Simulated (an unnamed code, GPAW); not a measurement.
# Second-order optical response of MoS2 (model structure)

How strongly does MoS2 (model structure) double the frequency of light? The structure is a model built here, which may or may not match a known phase. The cell is first relaxed with the unnamed code.

Calculated with GPAW 26.7.0; DFT, PBE, plane-wave PAW (GPAW data sets), scalar-relativistic, independent-particle second-harmonic generation.

## (1) The structure

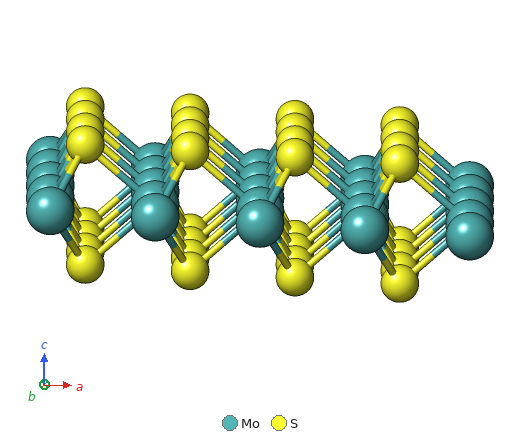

The cell as given, nearly edge on (molybdenum teal, sulfur yellow). 4×4×1 cells are drawn. Bonds to atoms that aren't drawn are left out. Some periodic images of atoms are drawn too.

The cell holds 3 atoms: 1 Mo and 2 S. Its edges and angles: a = 3.093 Å, b = 3.093 Å, c = 29.962 Å, α = 90.0°, β = 90.0°, γ = 120.0°. All Se replaced by S in a single layer of MoSe2. Vacuum lies along c. The height across the vacuum is the one that the program set for its solve, not the one typed.

## (2) Relaxation

The structure was built or cut out here, so it is relaxed before any spectrum is computed.

This step: DFT, PBE, plane-wave PAW, default files, scalar-relativistic, relaxation (unnamed code).

Contents of input.yaml:

```yaml
crystal:
  lattice:
    - [3.093477419, -5.8e-09, 0.0]
    - [-1.5467387045, 2.6790300338, 0.0]
    - [0.0, 0.0, 19.30763106]
  atoms:
    - { symbol: Mo, position: [0.0, 0.0, 0.5] }
    - { symbol: S, position: [0.3333333333, 0.6666666667, 0.57978623] }
    - { symbol: S, position: [0.3333333333, 0.6666666667, 0.42021377] }
  periodic: [true, true, false]
kpoints:
  mp_grid: { grid: [8, 8, 1] }
scf:
  occupations: { method: fermi_dirac, width: 0.05 }
hamiltonian:
  xc: pbe
output:
  forces: true
  stress: true
relax:
  f_tol: 0.02
  max_steps: 50
  cell: {}
```

Command:

```
> dft run input.yaml --threads 1 --pin off --max-ram 4096MiB --backend cpu --events-out ev --progress --plain --runs-dir out
```

Numbers of over 12 decimals in the logs are rounded to 6 here.

Output:

```text
[...]
F+E_penalty+E_count = -6762.81580570 eV   max|allowed force component| = 1.792e-3 eV/Å   (the final SCF, on the basis selected at the relaxed cell)
  cell:  # Å, volume = 263.1767 Å³
    - [3.184737, -5.9574634982883835e-9, 0]
    - [-1.592368, 2.758063, 0]
    - [0, 0, 29.961932]
  atoms:
    - { symbol: Mo, position: [4.111937129797071e-18, 3.289549702545188e-17, 0.322203] }
    - { symbol: S, position: [0.333333, 0.666667, 0.374362] }
    - { symbol: S, position: [0.333333, 0.666667, 0.270044] }
[key lines of the parts left out:]
SCF converged after 7 iterations
Free energy (F): -6762.815806 eV
Fermi energy:    -5.056747 eV
P = ½ c Tr σ = -0.0072 N/m
```

Elapsed: 17 s, on 1 thread of Arm Neoverse V2, shared host; peak memory 0.4 GiB.

With the open boundary the program solves in a cell lengthened to 30.0 Å along the normal; volumes below are of that cell.

Step by step:

| step | energy less that of the first step (eV) | largest force component (eV/Å) | volume (Å³) |
| --- | --- | --- | --- |
| 1 | 0.0000 | 1.0965 | 248.31 |
| 2 | -0.1349 | 0.0431 | 264.25 |
| 3 | -0.1352 | 0.0434 | 262.83 |
| 4 | -0.1354 | 0.0016 | 263.18 |
| 5* | -0.1357 | 0.0018 | 263.18 |

Relaxation steps marked * repeat the geometry before them on a plane-wave basis chosen anew for their cell, so energy and pressure can jump there.

The run keeps the 12 symmetry operations that it works with, so distortions that break them were not tested.

```
cell as run  before  after  change
      a (Å)   3.093  3.185  +3.0 %
      b (Å)   3.093  3.185  +3.0 %
```

The atoms that moved most (Å, along periodic axes as changes of fractional coordinates times the final cell, across vacuum about the mean position):

| atom | dx | dy | dz | length |
| --- | --- | --- | --- | --- |
| S3 | 0.000 | 0.000 | -0.022 | 0.022 |
| S2 | 0.000 | 0.000 | 0.022 | 0.022 |

Final coordinates:

```cif
data_structure
_symmetry_space_group_name_H-M 'P 1'
_symmetry_Int_Tables_number 1
_cell_length_a 3.1847
_cell_length_b 3.1847
_cell_length_c 29.9619
_cell_angle_alpha 90.000
_cell_angle_beta 90.000
_cell_angle_gamma 120.000
_cell_volume 263.18
loop_
_atom_site_label
_atom_site_type_symbol
_atom_site_fract_x
_atom_site_fract_y
_atom_site_fract_z
_atom_site_occupancy
Mo1 Mo 0.00000 0.00000 0.32220 1
S2 S 0.33333 0.66667 0.37436 1
S3 S 0.33333 0.66667 0.27004 1
```

The relaxation ends with a largest force component of 0.0018 eV/Å.

## (3) Ground state

The self-consistent density comes first; it also tells whether there is a gap, which decides the occupations and the need for a Drude term.

This step: DFT, PBE, plane-wave PAW (GPAW data sets), scalar-relativistic, ground state (GPAW 26.7.0).

The cell differs from the one that the last finished run ended in (c 29.962 → 19.308 Å).

Contents of gs.py:

```python
from ase import Atoms
from ase.dft.bandgap import bandgap
from gpaw import GPAW, PW, FermiDirac

atoms = Atoms(['Mo', 'S', 'S'],
              cell=[[3.184736567706, -0.000000005973, 0.000000000000],
                    [-1.592368278680, 2.758062774981, 0.000000000000],
                    [0.000000000000, 0.000000000000, 19.307631060000]],
              scaled_positions=[[0.000000000000, 0.000000000000, 0.500000000000],
                                [0.333333333333, 0.666666666667, 0.580940990200],
                                [0.333333333333, 0.666666666667, 0.419059009800]],
              pbc=[True, True, False])
atoms.calc = GPAW(mode=PW(450), xc='PBE', kpts={'size': (8, 8, 1), 'gamma': True},
                  occupations=FermiDirac(0.05), maxiter=150, txt='gs.txt')
print('energy (eV)', atoms.get_potential_energy())
print('Fermi level (eV)', atoms.calc.get_fermi_level())
print('valence electrons', atoms.calc.get_number_of_electrons())
print('gap (eV)', bandgap(atoms.calc, output=None)[0])
print('direct gap (eV)', bandgap(atoms.calc, direct=True, output=None)[0])
atoms.calc.write('gs.gpw')
```

Command:

```
> OMP_NUM_THREADS=1 python gs.py
```

Output:

```text
__  _  _
 | _ |_)|_||  |
 |__||  | ||/\| - 26.7.0

Versions:
  Python: 3.12.14
  ASE:    3.29.0
  Numpy:  2.5.5
  Scipy:  1.18.1
  Libxc:  7.0.0

Input parameters:
  mode=PW(ecut=450.000000),
  kpts=MonkhorstPack(size=(8, 8, 1), gamma=True),
  maxiter=150,
  occupations=Occupations(name='fermi-dirac', width=0.05, fixmagmom=False),
  xc=XC(name='PBE')

Diagonalizing LCAO Hamiltonian
Converting LCAO to pw mode

[...]
|         18 |         3.950 |     0.000 |
|         19 |         4.465 |     0.000 |

Gap: 1.816 eV
Transition (v -> c):
  (s=0, k=0, n=12, [0.00, 0.00, 0.00]) -> (s=0, k=6, n=13, [0.38, 0.38, 0.00])
Direct/indirect transitions are different
Direct gap: 1.962 eV
Transition at: (s=0, k=6, n=12, [0.38, 0.38, 0.00])
vacuum-level: 4.253  # V

--- standard output ---
energy (eV) -22.101273
Fermi level (eV) -0.820128
valence electrons 26.0
gap (eV) 1.815559
direct gap (eV) 1.962150
[key lines of the parts left out:]
Converged in 10 steps
Free energy:     -22.101273
dipole moment: (-9.458774, -8.305940, 0.000006)  # |e|*Ang
```

This step gave:

- energy: -22.10 eV
- Fermi energy: -0.8201 eV
- gap on the k-mesh: 1.816 eV
- direct gap on the mesh: 1.962 eV
- electrons: 26

There is a gap, 1.82 eV on this mesh (points off the mesh can give less).

## (4) Momentum matrix elements

First the matrix elements, on the mesh without point-group folding.

This step: DFT, PBE, plane-wave PAW (GPAW data sets), scalar-relativistic, bands at fixed density, momentum matrix elements (GPAW 26.7.0).

Contents of nlo.py:

```python
from ase.dft.bandgap import bandgap
from gpaw import GPAW, FermiDirac
from gpaw.nlopt.matrixel import make_nlodata

calc = GPAW('gs.gpw').fixed_density(kpts={'size': (24, 24, 1), 'gamma': True}, nbands=32, convergence={'bands': 26},
                                    occupations=FermiDirac(0.001), symmetry={'point_group': False, 'time_reversal': True}, txt='nlo.txt')
print('gap (eV)', bandgap(calc, output=None)[0])
print('direct gap (eV)', bandgap(calc, direct=True, output=None)[0])
print('top band over the Fermi level (eV)', min(calc.get_eigenvalues(kpt=k)[25] for k in range(len(calc.get_ibz_k_points()))) - calc.get_fermi_level())
calc.write('nlo.gpw', mode='all')
make_nlodata('nlo.gpw', ni=0, nf=26).write('mml.npz')
```

Command:

```
> OMP_NUM_THREADS=1 python nlo.py
```

Output:

```text
Diagonalizing LCAO Hamiltonian
Converting LCAO to pw mode
convergence criteria:
- Maximum integral of absolute [eigenst]ate change: 4e-08 eV^2 / valence electron
maximum number of iterations: 150

SCF iterations
|iter     |      energy | eigst |  dens |
|iter:   1||             | +2.33 |       |
|iter:   2||             | +1.03 |       |
|iter:   3||             | +0.12 |       |
[...]
|iter:  10||             | -6.21 |       |
|iter:  11||             | -6.88 |       |
|iter:  12||             | -7.43c|       |
SCF steps: 12
  __  _  _
 | _ |_)|_||  |
[...]
Python: 3.12.14
  ASE:    3.29.0
  Numpy:  2.5.5
  Scipy:  1.18.1
  Libxc:  7.0.0

Input parameters:
  mode=PW(ecut=450.000000),
  convergence={'bands': 26},
  gpts=array([16, 16, 96]),
  kpts=MonkhorstPack(size=(24, 24, 1), gamma=True),
  maxiter=150,
  nbands=32,
  occupations=Occupations(name='fermi-dirac', width=0.001, fixmagmom=False),
  parallel={},
  symmetry=Symmetry(point_group=False),
  xc=XC(name='PBE')

--- standard output ---
gap (eV) 1.638969
direct gap (eV) 1.658306
top band over the Fermi level (eV) 9.812651
Calculating momentum matrix elements for spin channel 0.
```

Read-outs, printed or worked out from the files:

```
direct gap on the mesh : 1.658 eV
```

## (5) Second-harmonic generation

χ(2) couples two photons to one and vanishes in a crystal with a centre of inversion.

This step: DFT, PBE, plane-wave PAW (GPAW data sets), scalar-relativistic, independent-particle second-harmonic generation (GPAW 26.7.0).

Contents of shg.py:

```python
import numpy as np
from gpaw.mpi import world
from gpaw.nlopt.basic import NLOData
from gpaw.nlopt.shg import get_shg

nlodata = NLOData.load('mml.npz', comm=world)
w = np.linspace(0.05, 6, 121)
for pol in ['xxy', 'xxz', 'zxx', 'zzz']:
    x = get_shg(nlodata, freqs=w, eta=0.05, pol=pol, eshift=1.0, gauge='lg', out_name=f'shg_{pol}.npy')
    np.savetxt(f'shg_{pol}.txt', np.c_[w, x[1].real * 1e12, x[1].imag * 1e12], fmt='%.5g', header='eV, Re and Im chi(2) in pm/V')
```

Command:

```
> OMP_NUM_THREADS=1 python shg.py
```

Output:

```text

--- standard output ---
Calculating SHG spectrum (in 1 cores).
Calculation in the lg gauge for element xxy.

Calculating SHG spectrum (in 1 cores).
Calculation in the lg gauge for element xxz.

Calculating SHG spectrum (in 1 cores).
Calculation in the lg gauge for element zxx.

Calculating SHG spectrum (in 1 cores).
Calculation in the lg gauge for element zzz.
```

Read-outs, printed or worked out from the files:

| Property | Result |
| --- | --- |
| largest chi(2) component at low energy | 40.35 nm pm/V |
| largest chi(2) at a resonance | 469.7 nm pm/V |

|χ(2)(−2ω;ω,ω)| against pump photon energy; values in nm pm/V:

```
pump photon energy (eV)   xxy     xxz     zxx     zzz
                      1  85.3  3.5e-5  1.6e-5  5.8e-6
                      2   148  1.6e-4  2.0e-5  1.4e-5
                      3   273  7.5e-5  1.4e-4  5.8e-5
                      4   240  1.4e-5  6.4e-5  2.7e-5
                      5  88.8  4.4e-6  3.4e-5  2.8e-5
                      6  20.8  6.0e-5  1.2e-4  2.9e-5
```

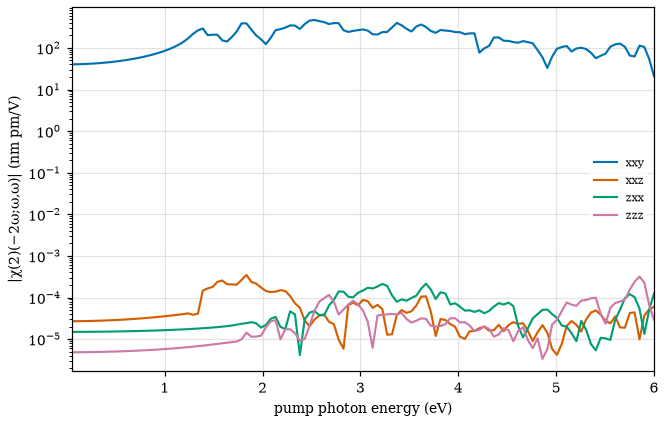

|χ(2)(−2ω;ω,ω)| against pump photon energy.

## (6) Shift current

Without inversion, absorption moves charge within the cell, which gives a direct current under uniform light.

This step: DFT, PBE, plane-wave PAW (GPAW data sets), scalar-relativistic, independent-particle shift current (GPAW 26.7.0).

Contents of shift.py:

```python
import numpy as np
from ase.units import Ha
from gpaw.mpi import world
from gpaw.nlopt.basic import NLOData
from gpaw.nlopt.shift import get_shift

nlodata = NLOData.load('mml.npz', comm=world)
w = np.linspace(0.0, 8, 121)
for pol in ['xxy', 'xxz', 'zxx', 'zzz']:
    x = get_shift(nlodata, freqs=w, eta=0.1, pol=pol, eshift=1.0 / Ha, Etol=0.01, out_name=f'shift_{pol}.npy')
    np.savetxt(f'shift_{pol}.txt', np.c_[w, x[1].real * 1e6], fmt='%.5g', header='eV, sigma in uA/V^2')
```

Command:

```
> OMP_NUM_THREADS=1 python shift.py
```

Output:

```text

--- standard output ---
Calculating shift current (in 1 cores).
Calculation for element xxy.

Calculating shift current (in 1 cores).
Calculation for element xxz.

Calculating shift current (in 1 cores).
Calculation for element zxx.

Calculating shift current (in 1 cores).
Calculation for element zzz.
```

This step gave:

| Property | Result |
| --- | --- |
| largest shift conductivity in size | 33.62 nm uA/V² |

The shift-current conductivity by photon energy; values in nm uA/V²:

```csv
photon energy (eV),xxy,xxz,zxx,zzz
0,0,0,0,0
1,-0.0961,8.6e-9,2.5e-8,4.8e-9
2,-0.429,2.3e-8,7.2e-8,1.1e-8
3,-8.75,-1.4e-6,-2.1e-6,2.4e-8
4,-14.7,3.0e-6,6.6e-6,-3.7e-8
5,-9.29,-3.4e-7,4.4e-7,-1.9e-6
6,3.68,1.4e-6,2.2e-6,3.1e-6
7,9.42,-1.2e-6,2.1e-6,8.3e-7
8,3.74,9.2e-7,1.1e-6,-1.4e-6
```

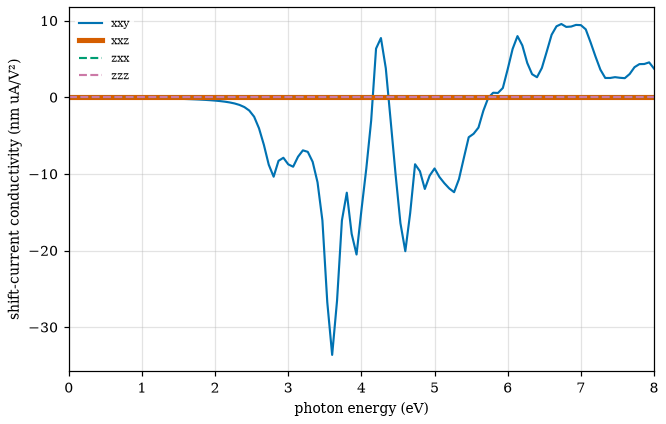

Shift-current conductivity against photon energy.

## (7) Scissors in SHG of 2 eV

A scissors shift moves all empty bands up rigidly, as a cheap stand-in for the quasiparticle correction.

This step: DFT, PBE, plane-wave PAW (GPAW data sets), scalar-relativistic, independent-particle second-harmonic generation (GPAW 26.7.0).

Contents of shg.py:

```python
import numpy as np
from gpaw.mpi import world
from gpaw.nlopt.basic import NLOData
from gpaw.nlopt.shg import get_shg

nlodata = NLOData.load('mml.npz', comm=world)
w = np.linspace(0.05, 6, 121)
for pol in ['xxy', 'xxz']:
    x = get_shg(nlodata, freqs=w, eta=0.1, pol=pol, eshift=2.0, gauge='lg', out_name=f'shg_{pol}.npy')
    np.savetxt(f'shg_{pol}.txt', np.c_[w, x[1].real * 1e12, x[1].imag * 1e12], fmt='%.5g', header='eV, Re and Im chi(2) in pm/V')
```

Command:

```
> OMP_NUM_THREADS=1 python shg.py
```

Output:

```text

--- standard output ---
Calculating SHG spectrum (in 1 cores).
Calculation in the lg gauge for element xxy.

Calculating SHG spectrum (in 1 cores).
Calculation in the lg gauge for element xxz.
```

This step gave:

```
largest chi(2) component at low energy : 21.15 nm pm/V
largest chi(2) at a resonance          : 259.2 nm pm/V
```

|χ(2)(−2ω;ω,ω)| against pump photon energy; values in nm pm/V:

```csv
pump photon energy (eV),xxy,xxz
0.5,23.2,1.8e-5
1.0,31.7,2.1e-5
1.5,61.3,2.7e-5
2.0,140,1.1e-4
2.5,145,1.2e-4
3.0,256,2.4e-5
3.5,208,3.3e-5
4.0,181,4.6e-5
4.5,82.7,2.8e-5
5.0,123,1.8e-5
5.5,63.4,2.1e-5
6.0,85.1,1.4e-5
```

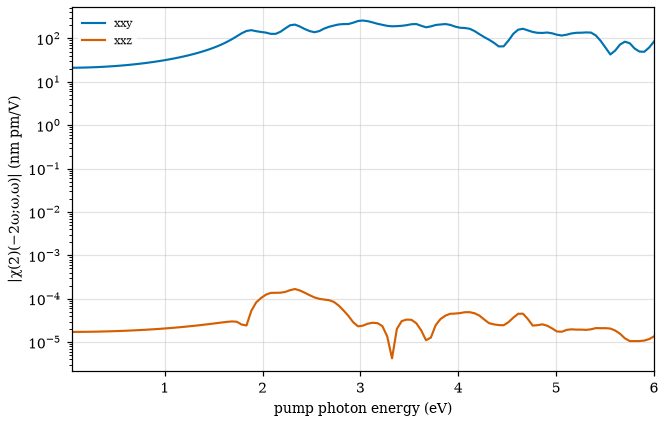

|χ(2)(−2ω;ω,ω)|, plotted against pump photon energy.

The low-energy χ(2) xxy goes from 40.3 to 21.1 nm pm/V.

## (8) What came out

```
largest chi(2) component at low energy (second-harmonic generation, xxy, scissors 1 eV) : 40.3 nm pm/V
largest shift conductivity in size (shift current, scissors 1 eV)                       : 33.6 nm uA/V²
largest chi(2) component at low energy (scissors in SHG of 2 eV, xxy)                   : 21.1 nm pm/V
```

**Reading.** χ(2) at low energy, read on the largest component that both runs hold, moves in “scissors in SHG of 2 eV” (-48 %). The largest component at low energy is 40.3 nm pm/V with a scissors shift of 1 eV; the highest resonance of the components run reaches 470 nm pm/V on the program's fine grid, a height that hangs on mesh and broadening. Heights and fine structure depend on the k-mesh and the broadening typed. These are independent-particle sums without local fields or excitons; the scissors shift is typed, and χ(2) falls as the gap grows. The scripts print values over the cell's volume; the tables give them times the cell height, 1.93 nm. Besides steps told in other documents, this task had 1 step that the program refused or didn't finish; those not told in a step above aren't shown.

[Machine, clock and banner lines and Python warnings are left out of the logs.]

[Logs are printed without paths, hosts, clocks, repeated set-up lines and the standing remarks that a program may print on its own settings, such as how far it seeks lower states.]

[Hosts, paths, dates, database ids (printed as entryN), source tags and the programs' standing remarks are cut or masked in the printed files.]
